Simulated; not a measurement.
# RuF3: which magnetic order is lowest

Does RuF3 prefer parallel or opposed moments?

Method: PBEsol with U = 2 eV on Ru d; plane-wave spin-polarised DFT, collinear, default PAW files, self-consistent single point.

### 1. The structure

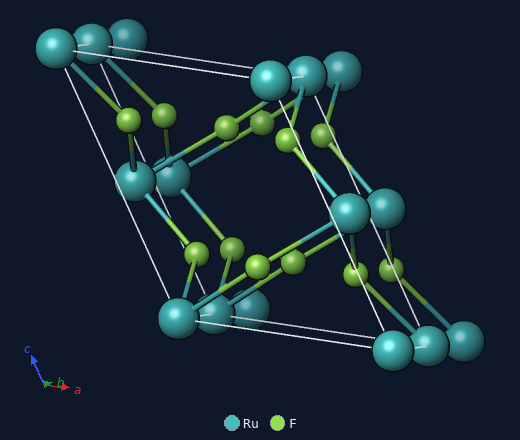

The starting structure, seen from a free direction (ruthenium teal, fluorine green). 1×2×1 cells are drawn. Bonds to atoms that aren't drawn are left out. Some periodic images of atoms are drawn too.

### 2. Order 1, typed as ferro ++

The first start has every moment pointing the same way.

Contents of input.yaml:

```yaml
crystal:
  lattice:
    - [4.9119991461, 0.0, 0.0]
    - [-2.4499818195, 4.3346770689, 0.0]
    - [-2.4525490533, -1.4161098083, 4.5819975336]
  atoms:
    - { symbol: Ru, position: [0.0, 0.5, 0.5], spin: 2.0 }
    - { symbol: Ru, position: [0.0, 0.0, 0.0], spin: 2.0 }
    - { symbol: F, position: [0.50287541, 0.91160222, 0.75113248] }
    - { symbol: F, position: [0.84037814, 0.58719313, 0.75009728] }
    - { symbol: F, position: [0.84569284, 0.75173705, 0.25125504] }
    - { symbol: F, position: [0.15962186, 0.41280687, 0.24990272] }
    - { symbol: F, position: [0.49712459, 0.08839778, 0.24886752] }
    - { symbol: F, position: [0.15430716, 0.24826295, 0.74874496] }
magnetization:
  spin_polarized: true
kpoints:
  mp_grid: { grid: [8, 8, 6] }
hamiltonian:
  xc: pbesol
  hubbard:
    sites: [{ species: Ru, l: d, u_eff: 2.0 }]
    projectors: ortho-atomic
scf:
  occupations: { method: fermi_dirac, width: 0.1 }
checkpoint:
  write: ground.run
  compress: false
  write_wavefunctions: false
  write_every: 100000
output:
  write_density: true
  write_potential: true
  elf: true
  volumetric_format: npy
```

Launch:

```bash
> dft run input.yaml --threads 4 --pin off --max-ram 8192MiB --backend cpu --events-out ev --progress --plain --runs-dir out
```

Numbers of over 12 decimals in the logs are rounded to 6 here.

The log of the run:

```text
Engine: dft, aarch64-unknown-linux-gnu
Pseudopotentials: kind: paw
Pseudopotential: Ru, paw, valence charge 16, recommended cutoff 420 eV (normal), Ru.paw
Pseudopotential: F, paw, valence charge 7, recommended cutoff 420 eV (normal), F.paw
Functional definition: PBEsol
  exchange = pbesol_x
  correlation = pbesol_c
Crystal: 8 atoms, lattice volume = 97.560 Å³
Basis set: ecut = 420 eV, 1887 PW (Γ)
Bands: 47, of which v1, the nominal top of the filled ones, is band 37 counted from 1 (36 counted from 0)
Symmetry: 2 space group operations
Space group: P-1 (ITA 2), of the structure as read, at distance tolerance 4.6e-5 Å
Magnetic group: BNS 2.4 (UNI 4), of the structure as read, at distance tolerance 4.6e-5 Å
k-points: 196 of 384
Non-local potential: Ru, projectors of the file, l = 0: 3, l = 1: 2, l = 2: 2, l = 3: 1
Non-local potential: F, projectors of the file, l = 0: 2, l = 1: 2, l = 2: 1
PAW form: soft (Blöchl's): semilocal exchange-correlation on the pseudo side does not see the compensation charge
PAW frozen core: Ru, regenerated for the run's functional, and the local potential with it (the file was generated under x = pbe(κ = 0.804, μ = 0.219515), c = pbe(β = 0.066725))
PAW frozen core: F, regenerated for the run's functional, and the local potential with it (the file was generated under x = pbe(κ = 0.804, μ = 0.219515), c = pbe(β = 0.066725))
PAW one-centre angular grid: Ru, 590 points (default); XC on 64 Gauss nodes
PAW one-centre angular grid: F, 110 points (default); XC on 64 Gauss nodes
Initial density: superposition of atomic densities (chi_scale 0.1, normalization cell, long waves kept (reshape's long-wave potential 0.02 eV rms))
Starting moments: Σ|m| = 4 μB on 2 of 8 sites
Initial wavefunctions: pseudopotential atomic-orbital guess
Functional: x = pbesol(κ = 0.804, μ = 0.123457), c = pbesol(β = 0.046)
SCF iter   1: F=—  HF=-16430.602939 eV  |F-HF|=—  |Δ(HF+E_count)|=         —  Δρ=1.15e-1 (↑7.59e-2 ↓1.15e-1)  dr2=2.56e1  dr2_m=1.57e0  M=2.027 μB ∫|m|=2.369 μB  β_m=0.30  ethr=3.10e-3  ⟨swp⟩=5.9  Hψ=68425  notcnv=0  defer=145
preconditioner: auto → Kerker (q_TF=auto, 2.605 Å⁻¹)  [metal: Δε(μ)=0.006 eV  Ē_g=13.640 eV  σ=0.100 eV  W_gap=0.01  n_scr=26 (ndim 8)  ℏωp=28.6 eV  f_vac=0.065  D(μ)=3.81/eV (n_scr^D=26)]
spin=Collinear: Kerker preconditioning applied to the charge; magnetization (m = ρ↑ − ρ↓) channel mixes plain (no charge-response kernel on spin).
SCF iter   2: F=—  HF=-16427.159184 eV  |F-HF|=—  |Δ(HF+E_count)|=    3.44e0  Δρ=5.24e-2 (↑4.32e-2 ↓5.24e-2)  dr2=2.54e0  dr2_m=7.93e-1  M=2.007 μB ∫|m|=2.237 μB  β_m=0.30  ethr=3.10e-3  ⟨swp⟩=2.8  Hψ=38435  notcnv=0  defer=579
SCF iter   3: F=—  HF=-16427.464160 eV  |F-HF|=—  |Δ(HF+E_count)|=   3.05e-1  Δρ=3.41e-2 (↑3.41e-2 ↓3.13e-2)  dr2=6.00e-1  dr2_m=4.59e-1  M=2.000 μB ∫|m|=2.160 μB  β_m=0.30  ethr=3.10e-3  ⟨swp⟩=2.0  Hψ=24923  notcnv=0  defer=572
SCF iter   4: F=—  HF=-16427.891587 eV  |F-HF|=—  |Δ(HF+E_count)|=   4.27e-1  Δρ=2.11e-2 (↑2.11e-2 ↓1.40e-2)  dr2=1.11e-1  dr2_m=2.51e-1  M=2.000 μB ∫|m|=2.114 μB  β_m=0.30  ethr=8.11e-4  ⟨swp⟩=2.1  Hψ=35770  notcnv=0  defer=574
SCF iter   5: F=—  HF=-16428.106606 eV  |F-HF|=—  |Δ(HF+E_count)|=   2.15e-1  Δρ=1.40e-2 (↑1.40e-2 ↓1.38e-2)  dr2=4.35e-2  dr2_m=1.56e-1  M=1.999 μB ∫|m|=2.090 μB  β_m=0.30  ethr=1.50e-4  ⟨swp⟩=2.0  Hψ=28292  notcnv=0  defer=574
SCF iter   6: F=—  HF=-16428.244419 eV  |F-HF|=—  |Δ(HF+E_count)|=   1.38e-1  Δρ=1.35e-2 (↑7.98e-3 ↓1.35e-2)  dr2=3.08e-2  dr2_m=9.95e-2  M=1.999 μB ∫|m|=2.074 μB  β_m=0.30  ethr=5.88e-5  ⟨swp⟩=2.0  Hψ=33498  notcnv=0  defer=574
Mixer restart at iter 6: flushing history
spin-set hold released at iteration 6 (site moments contracting): the magnetisation degrees of freedom join the quasi-Newton model from the next iteration; the mixer history was flushed
SCF iter   7: F=—  HF=-16428.328700 eV  |F-HF|=—  |Δ(HF+E_count)|=   8.43e-2  Δρ=1.21e-2 (↑6.77e-3 ↓1.21e-2)  dr2=2.26e-2  dr2_m=7.22e-2  M=1.998 μB ∫|m|=2.063 μB  β_m=0.65  ethr=4.16e-5  ⟨swp⟩=1.5  Hψ=26793  notcnv=0  defer=593
SCF iter   8: F=—  HF=-16428.517656 eV  |F-HF|=—  |Δ(HF+E_count)|=   1.89e-1  Δρ=1.00e-2 (↑1.69e-3 ↓1.00e-2)  dr2=2.94e-2  dr2_m=2.50e-2  M=1.998 μB ∫|m|=2.048 μB  β_m=0.82  ethr=3.06e-5  ⟨swp⟩=2.0  Hψ=34320  notcnv=0  defer=602
SCF iter   9: F=—  HF=-16428.587759 eV  |F-HF|=—  |Δ(HF+E_count)|=   7.01e-2  Δρ=4.88e-3 (↑1.94e-3 ↓4.88e-3)  dr2=2.39e-2  dr2_m=3.91e-3  M=1.999 μB ∫|m|=2.057 μB  β_m=0.91  ethr=3.06e-5  ⟨swp⟩=2.0  Hψ=36856  notcnv=0  defer=685
[...]
SCF 1 converged in 22 iterations: F = -16428.592812 eV  dr2 = 4.32e-8
  greatest PAW one-centre occupation: 0.999 electrons in one spin orbital (limit 2), on the Ru atom at site 0 (counted from 0), in its partial waves of l = 0
Initial density: read from a saved state, or passed on in memory by an earlier SCF of this step, an earlier step, the calling program or the single point that the run made first
Starting moments: Σ|m| = 4 μB on 2 of 8 sites; this step starts from the density that it was given
SCF iter   1: F=—  HF=-16428.463519 eV  |F-HF|=—  |Δ(HF+E_count)|=         —  Δρ=2.97e-2 (↑1.06e-5 ↓2.97e-2)  dr2=2.58e-1  dr2_m=1.97e-1  M=2.000 μB ∫|m|=2.070 μB  ethr=1.35e-6  ⟨swp⟩=1.0  Hψ=122245  notcnv=0
preconditioner: auto → Resta (q_TF=auto, 2.605 Å⁻¹)  ε∞=4.8  [insulator: Δε(μ)=0.745 eV  Ē_g=14.615 eV  σ=0.100 eV  W_gap=0.93  n_scr=26 (ndim 8)  ℏωp=28.6 eV  f_vac=0.119  D(μ)=0.05/eV (n_scr^D=0)  ε∞_Penn≈4.8]
spin=Collinear: Resta preconditioning applied to the charge; magnetization (m = ρ↑ − ρ↓) channel mixes plain (no charge-response kernel on spin).
SCF iter   2: F=—  HF=-16428.592788 eV  |F-HF|=—  |Δ(HF+E_count)|=         —  Δρ=4.19e-4 (↑2.75e-4 ↓4.19e-4)  dr2=2.35e-4  dr2_m=2.34e-5  M=1.999 μB ∫|m|=2.065 μB  ethr=1.35e-6  ⟨swp⟩=1.0  Hψ=64451  notcnv=0
SCF iter   3: F=—  HF=-16428.592812 eV  |F-HF|=—  |Δ(HF+E_count)|=   2.44e-5  Δρ=1.09e-5 (↑8.97e-6 ↓1.09e-5)  dr2=1.38e-7  dr2_m=3.56e-8  M=1.999 μB ∫|m|=2.066 μB  ethr=3.18e-7  ⟨swp⟩=1.0  Hψ=38416  notcnv=0
SCF iter   4: F=-16428.592812 eV  HF=-16428.592812 eV  |F-HF|=2.77e-9  |Δ(HF+E_count)|=   1.47e-7  Δρ=1.46e-6 (↑1.29e-6 ↓1.46e-6)  dr2=3.72e-9  dr2_m=2.21e-10  M=1.999 μB ∫|m|=2.066 μB  ethr=1.35e-10  ⟨swp⟩=1.0  Hψ=53723  notcnv=0
SCF iter   5: F=-16428.592812 eV  HF=-16428.592812 eV  |F-HF|=2.70e-9  |Δ(HF+E_count)|=  2.55e-11  Δρ=1.44e-6 (↑1.28e-6 ↓1.44e-6)  dr2=3.63e-9  dr2_m=2.23e-10  M=1.999 μB ∫|m|=2.066 μB  ethr=5.03e-12  ⟨swp⟩=1.3  Hψ=66730  notcnv=0
SCF 2 converged in 5 iterations: F = -16428.592812 eV  dr2 = 3.63e-9
an SCF from another whole filling of 2 corrected shells (4 electrons), with the run's symmetry operations kept, reached no lower state that the run goes on to. This is no proof of a minimum. Whole fillings of corrected shells: 1 of 1 tried, 0 with no close
Initial wavefunctions: those read from a saved state, or passed on in memory by an earlier step or the calling program
iter 1 solved again at ethr=5.81e-11 eV; its pass at ethr=1.35e-6 eV (dr2=4.30e-8 eV) is discarded
SCF iter   1: F=—  HF=-16428.592812 eV  |F-HF|=—  |Δ(HF+E_count)|=         —  Δρ=3.84e-6 (↑3.50e-6 ↓3.84e-6)  dr2=4.33e-8  dr2_m=1.26e-9  M=1.999 μB ∫|m|=2.066 μB  ethr=5.81e-11  ⟨swp⟩=1.0  Hψ=76830  notcnv=0
preconditioner: auto → Resta (q_TF=auto, 2.605 Å⁻¹)  ε∞=4.9  [insulator: Δε(μ)=0.579 eV  Ē_g=14.585 eV  σ=0.100 eV  W_gap=0.87  n_scr=26 (ndim 8)  ℏωp=28.6 eV  f_vac=0.119  D(μ)=0.15/eV (n_scr^D=0)  ε∞_Penn≈4.9]
spin=Collinear: Resta preconditioning applied to the charge; magnetization (m = ρ↑ − ρ↓) channel mixes plain (no charge-response kernel on spin).
SCF iter   2: F=—  HF=-16428.592817 eV  |F-HF|=—  |Δ(HF+E_count)|=   5.16e-6  Δρ=1.76e-4 (↑1.17e-4 ↓1.76e-4)  dr2=6.08e-5  dr2_m=1.87e-6  M=1.999 μB ∫|m|=2.066 μB  ethr=1.35e-6  ⟨swp⟩=1.0  Hψ=54327  notcnv=0
SCF iter   3: F=—  HF=-16428.592809 eV  |F-HF|=—  |Δ(HF+E_count)|=   8.88e-6  Δρ=3.82e-5 (↑1.17e-5 ↓3.82e-5)  dr2=8.90e-7  dr2_m=3.04e-7  M=1.999 μB ∫|m|=2.066 μB  ethr=9.75e-8  ⟨swp⟩=1.0  Hψ=38416  notcnv=0
SCF iter   4: F=-16428.592812 eV  HF=-16428.592812 eV  |F-HF|=7.72e-9  |Δ(HF+E_count)|=   3.73e-6  Δρ=1.93e-6 (↑1.21e-6 ↓1.93e-6)  dr2=9.77e-9  dr2_m=8.09e-10  M=1.999 μB ∫|m|=2.066 μB  ethr=1.35e-10  ⟨swp⟩=1.0  Hψ=38416  notcnv=0
an SCF along what the orbitals of the run's state read of its open shells (or to have them read: on a GPU, or by another smearing), with the run's symmetry operations kept, reached no lower state that the run goes on to. This is no proof of a minimum
SCF converged after 22 iterations
Magnetization: 1.9991 μB (37.9995 up, 36.0005 down)
Absolute magnetization: 2.0658 μB (∫|ρ↑−ρ↓|, with the PAW one-centre terms)
Spin contamination: 0.0064 ħ² per cell (⟨S²⟩ above its minimum at these occupations)
Per-site moments (μB) at R_I (Å): [(0.623503, 0.815590), (0.623461, 0.815592), (0.036088, 0.815592), (0.036304, 0.815590), (0.043206, 0.821123), (0.036304, 0.815590), (0.036088, 0.815592), (0.043206, 0.821123)]
Free energy (F): -16428.592812 eV
Harris-Foulkes:  -16428.592812 eV  (|F-HF|=1.72e-8)
Internal energy: -16428.584198 eV  (E = F + TS)
E sigma→0 (E₀):  -16428.588505 eV
Entropy (-TS):   -0.008614 eV (-1.077 meV/atom)
Fermi energy:    7.629664 eV
--- Per-component energies (eV) ---
  E_band       = -750.282455
  E_kinetic    = 2249.082076
  E_local      = -7597.175159  (includes V_loc(G=0)·N_el)
  E_nonlocal   = 1141.390241
  E_hartree    = 2687.839090
  E_xc         = -839.570351
  E_vxc        = -1071.060776  (∫ρ·V_xc dr)
  E_hubbard    = 2.233190  (on-site DFT+U / exact-exchange correction)
  E_vhub       = -8.111291  (the Hubbard potential's part of the band-sum identity)
  E_paw        = -7961.842661  (= ΣΔE_a)
  E_vpaw       = -840.099755  (= ΣTr[D̂ρ^β])
  E_aug_tail   = 0.012212  (compensation charges beyond the density's cutoff)
  E_ewald      = -6111.314085
  E_core_change = 0.761248  (= ΣΔE_core)
  E_smearing   = -0.008614  (= −TS)
  E_closure    = -0.000000  (closes the sum)
  Σ components = -16428.592812   (vs F -16428.592812, Δ=0.00e0)
--- Band table (eV; the first three rows and the last of 392) ---
  k-point 0 ↑: bands = [... 33 lower, 5.4154, 5.5625, 6.5951, 6.7240, 6.7741, 9.0750, 9.1590, 11.2467, ... 6 higher]
  k-point 1 ↑: bands = [... 33 lower, 5.6520, 5.7985, 6.6851, 6.6885, 6.7913, 9.1313, 9.2213, 11.0555, ... 6 higher]
  k-point 2 ↑: bands = [... 33 lower, 6.0387, 6.2605, 6.5071, 6.7823, 6.8417, 9.3846, 9.4806, 10.5498, ... 6 higher]
  k-point 195 ↓: bands = [... 33 lower, 6.5541, 6.6427, 7.0086, 8.2926, 8.4916, 9.4173, 10.0030, 10.5047, ... 6 higher]
Occupation matrices written to <dir>
```

The job ended after 6.7 min (4 threads of Arm Neoverse V1, shared host; peak memory 5.2 GiB; 26 min of CPU time).

Site moment by atom:

| atom | site moment (μB) |
| --- | --- |
| Ru1 | 0.624 |
| Ru2 | 0.623 |
| F3 | 0.036 |
| F4 | 0.036 |
| F5 | 0.043 |
| F6 | 0.036 |
| F7 | 0.036 |
| F8 | 0.043 |

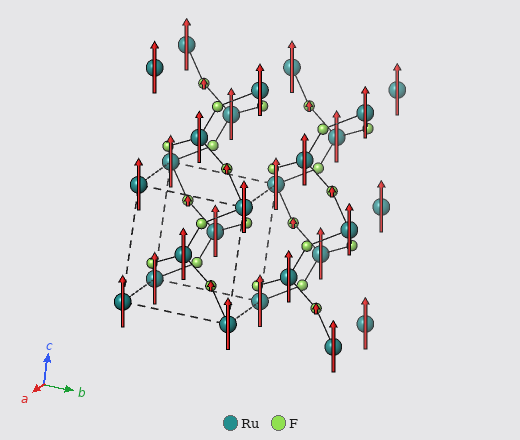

Site moment as arrows, the longest 0.624 μB. Up and down stand for the sign. Arrows give size and sign along the axis of quantisation, drawn up and down the page. Each arrow also spans its atom, so small moments look longer than they are. Bonds to atoms that aren't drawn are left out. 1×2×2 cells are drawn. Some periodic images of atoms are drawn too.

The run ends ferromagnetic, with moments up to 0.624 μB.

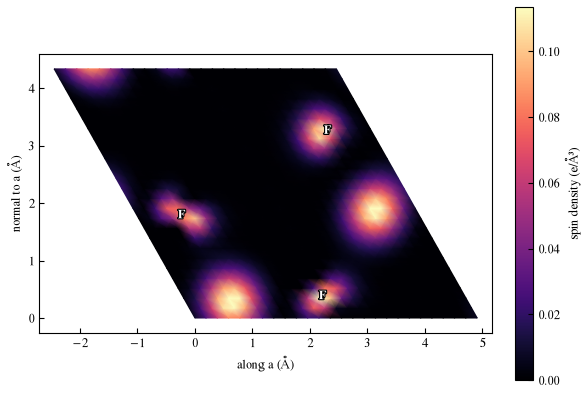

Spin density in the ab plane at fractional z = 0.249, with atoms of F within 0.2 Å of it.

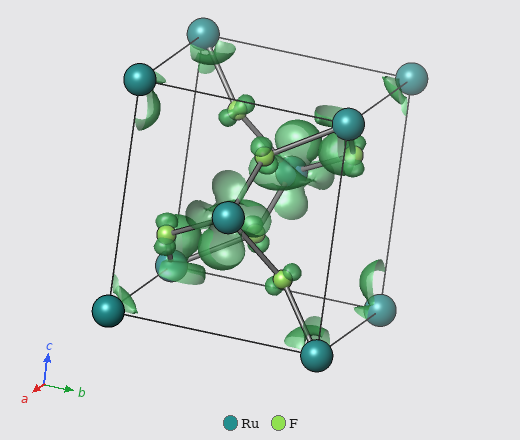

Surface of spin density = 0.09 e/Å³, which holds about 70 % of the integral of its size. Bonds to atoms that aren't drawn are left out.

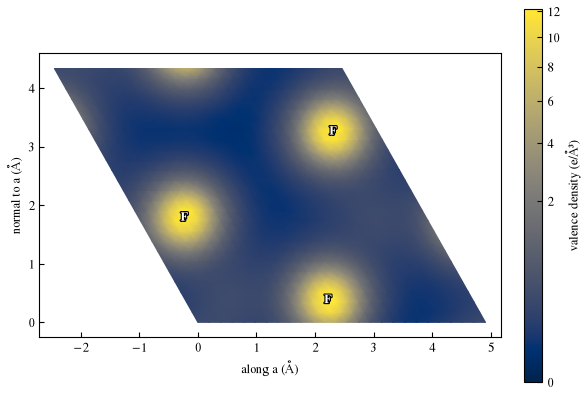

Valence density in the ab plane at fractional z = 0.249, with atoms of F within 0.2 Å of it. It is the smooth field of the valence electrons, not physical close to the nuclei. The colour scale is stretched toward low values.

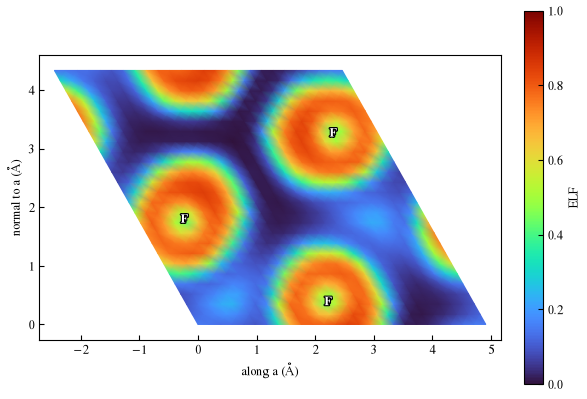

ELF in the ab plane at fractional z = 0.249, with atoms of F within 0.2 Å of it. It is the smooth field of the valence electrons, not physical close to the nuclei.

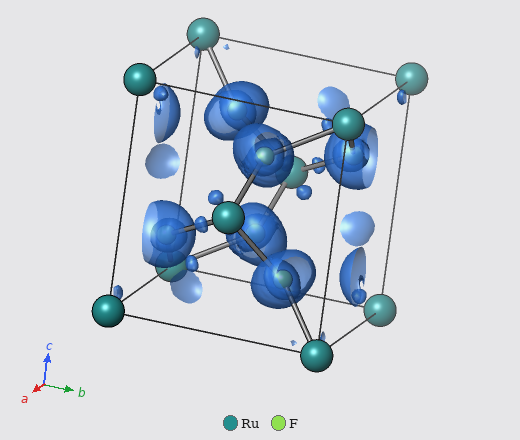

Surface of ELF = 0.77. Bonds to atoms that aren't drawn are left out.

(Continued in part 2 of 3.)

[Logs and program files are shortened in this print: banners, set-up blocks, solver, clock and traceback lines can be left out without a mark of their own.]

[Logs are printed without paths, hosts, clocks, repeated set-up lines and the standing remarks that a program may print on its own settings, such as how far it seeks lower states.]

[Hosts, paths, dates, database ids (printed as entryN), source tags and the programs' standing remarks are cut or masked in the printed files.]

[Where a cell is said to come from a database of computed structures, the database is the Materials Project.]
